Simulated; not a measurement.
# Al2Ga2As4CO: the cost of one run

Method: DFT PBE+D3(BJ), scalar-relativistic, plane waves, PAW.

2 further runs of the same task are left out: 2 set aside as unsound or not needed. Runs told in other sessions of the task aren't counted.

## Step 1: The starting structure

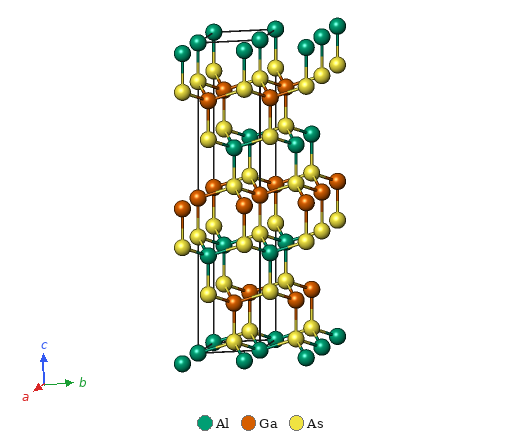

The starting structure, seen slightly off an axis (aluminium teal, gallium orange, arsenic yellow). 2×2×1 cells are drawn. Atoms on the faces are drawn again on the opposite ones. The cell drawn here is the conventional one.

Coordinates:

```
Al Ga As
1.0
     2.00566    1.15797    6.54588
    -2.00566    1.15797    6.54588
     0.00000   -2.31594    6.54588
Al Ga As
1 1 2
Direct
  0.99976 0.99976 0.99976
  0.50013 0.50013 0.50013
  0.12484 0.12484 0.12484
  0.62527 0.62527 0.62527
```

The structure comes from the Materials Project (structure only).

## Step 7: Setting up the map

Atoms count from 1 in the order of the input.

CO (O end down) is moved over the surface cell at a fixed height above a rigid substrate; the origin of the map has the adsorbate above As8; the height is held at 2.90 Å.

The axes are (1) position of O9 along the first surface vector, from above As8: 6 values from 0.000 to 0.833, periodic; (2) position of O9 along the second surface vector, from above As8: 6 values from 0.000 to 0.833, periodic.

Nothing else is relaxed. Points are written as (first, second).

The two vectors of the plane (Å): (4.011, 0.000, 0.000); (-2.005, 3.473, 0.000).

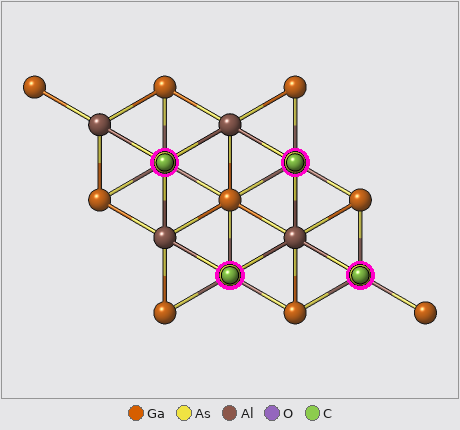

The geometry at (0/6, 0/6) of the map's two axes. Rings mark the moved atoms.

(The set-up runs are not shown.)

## Step 8: Point (0/6, 0/6) of the map's two axes

input.yaml reads:

```yaml
crystal:
  lattice:
    - [4.0106007641, 0.0, 0.0]
    - [-2.005300382, 3.4732821461, 0.0]
    - [0.0, 0.0, 29.2697541615]
  atoms:
    - { symbol: Ga, position: [0.3333333333, 0.6666666667, 0.1366598427] }
    - { symbol: As, position: [0.6666666667, 0.3333333333, 0.1649450296] }
    - { symbol: Al, position: [0.6666666667, 0.3333333333, 0.2487721165] }
    - { symbol: As, position: [0.0, 0.0, 0.276242523] }
    - { symbol: Ga, position: [0.0, 0.0, 0.362241119] }
    - { symbol: As, position: [0.3333333333, 0.6666666667, 0.3892978337] }
    - { symbol: Al, position: [0.3333333333, 0.6666666667, 0.475419795] }
    - { symbol: As, position: [0.6666666667, 0.3333333333, 0.5028998221] }
    - { symbol: O, position: [0.6666666667, 0.3333333333, 0.6019782081] }
    - { symbol: C, position: [0.6666666667, 0.3333333333, 0.6412679129] }
basis:
  ecutwfc: 420
kpoints:
  mp_grid: { grid: [9, 9, 1] }
hamiltonian:
  xc: pbe
  pseudopotentials: { kind: paw, paw: { folder: soft_1 } }
  dispersion: d3bj
scf:
  occupations: { method: gaussian, width: 0.05 }
output:
  forces: true
  eigenvalues: true
efield:
  axis: 3
  dipole_correction: true
  ramp_width: 0.04
```

Launch:

```console
> dft run input.yaml --threads 1 --pin off --max-ram 3072MiB --backend cpu --events-out ev --progress --plain --runs-dir out
```

What time and memory should one allow on 1 thread of Intel Xeon 6975P-C (Granite Rapids), shared host?

About 38 s, with a peak of 0.71 GiB.
